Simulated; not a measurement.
## Single-point calculation, with input and output: C₄H₂Cd

System: C₄H₂Cd (Cd(CCH)2).
Method: RKS PBE-D4/def2-SVP.

The geometry comes from this level: PBE-D4/def2-SVP.

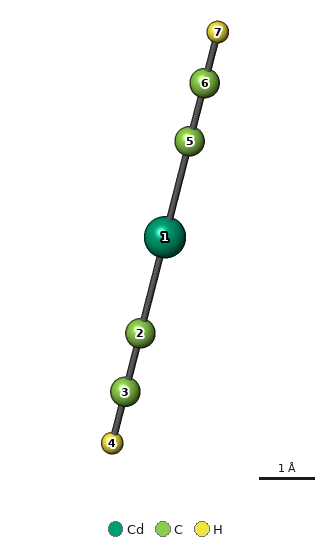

Figure 1. The structure as given in the input (ball-and-stick view, seen at an oblique angle; atoms are numbered from 1 in the order of the input). Sticks mark near contacts.

## Input file
```yaml
crystal:
  periodic: [false, false, false]
  atoms:
    - {symbol: Cd, position_ang: [-0.006856, -0.002940, -0.000025]}
    - {symbol: C, position_ang: [-0.002487, -0.021316, 2.028706]}
    - {symbol: C, position_ang: [0.003709, -0.028654, 3.260297]}
    - {symbol: H, position_ang: [0.010159, -0.036580, 4.342899]}
    - {symbol: C, position_ang: [-0.007667, 0.017172, -2.028745]}
    - {symbol: C, position_ang: [-0.000491, 0.030097, -3.260286]}
    - {symbol: H, position_ang: [0.003614, 0.042220, -4.342857]}
basis:
  gaussian: {orbitals: def2-SVP, initial_orbitals: start.molden}
hamiltonian: {xc: pbe, dispersion: d4}
scf: {omitted_lower_state_checks: [starts]}
output: {orbitals: {seedname: orbitals}}
```

Launched with:
```bash
dft run in.yaml --threads 4 --pin off --events-out ev --progress --plain --max-ram 3916MiB
```

## Output
```
Functional definition: PBE
  name "PBE"
  cite "Perdew, Burke & Ernzerhof, Phys. Rev. Lett. 77, 3865 (1996) doi:10.1103/PhysRevLett.77.3865"
  parent pbe
  parameter kappa = 0.804
  parameter beta = 0.06672455060314922
  exchange = pbe_x(kappa = kappa, mu = beta*pi^2/3)
  correlation = pbe_c(beta = beta)
these checks for a lower state are left out or cut short: starts
1056 factors; their error is unknown
mean field evaluation 1: about -8731.7414 eV, gradient 9.6e0 eV
mean field evaluation 2: about -8731.9204 eV, gradient 1.8e-1 eV
mean field evaluation 4: about -8731.8941 eV, gradient 2.3e-4 eV
mean field -8731.89411595 eV, -320.8911900708 hartree, gradient 1.3e-5 eV, S^2 0.000000; 0 other end points of the search recorded, 0 dependent functions left out
reference -8731.89415904 eV, -320.8911916545 hartree; 23, 23 occupied and 74, 74 virtual orbitals, 1056 factors
Total energy: -8732.03699880 eV, -320.8964409187 hartree
Checks for a lower state left out: starts
```

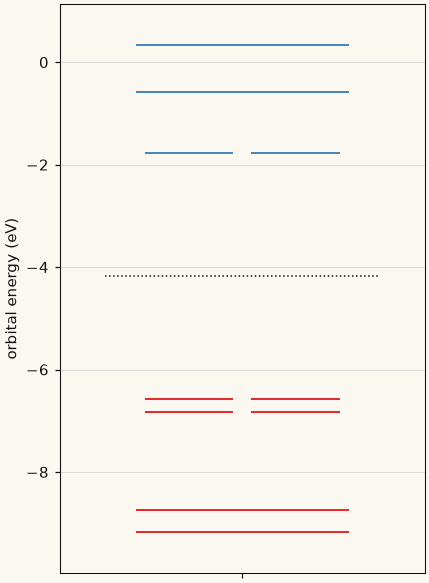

Figure 2. Orbital energies near the frontier; the dotted line parts filled from empty levels, and levels within 0.02 eV of each other stand side by side. Highest filled −6.57 eV, lowest empty −1.77 eV, 4.80 eV apart.

## Results in brief

| quantity | value |
| --- | --- |
| outcome | converged |
| total energy | −8732.0370 eV |
| mean-field energy | −8731.8942 eV |
| dispersion energy | −0.1428 eV |
| SCF solution under orbital rotations | stable |
| HOMO | −6.57 eV |
| LUMO | −1.77 eV |
| hardware | 4 threads of Arm Neoverse V1, 23 GiB of memory available, shared host |
| wall time | 0.75 s (CPU time 2.5 s) |
| peak memory | 0.36 GiB |
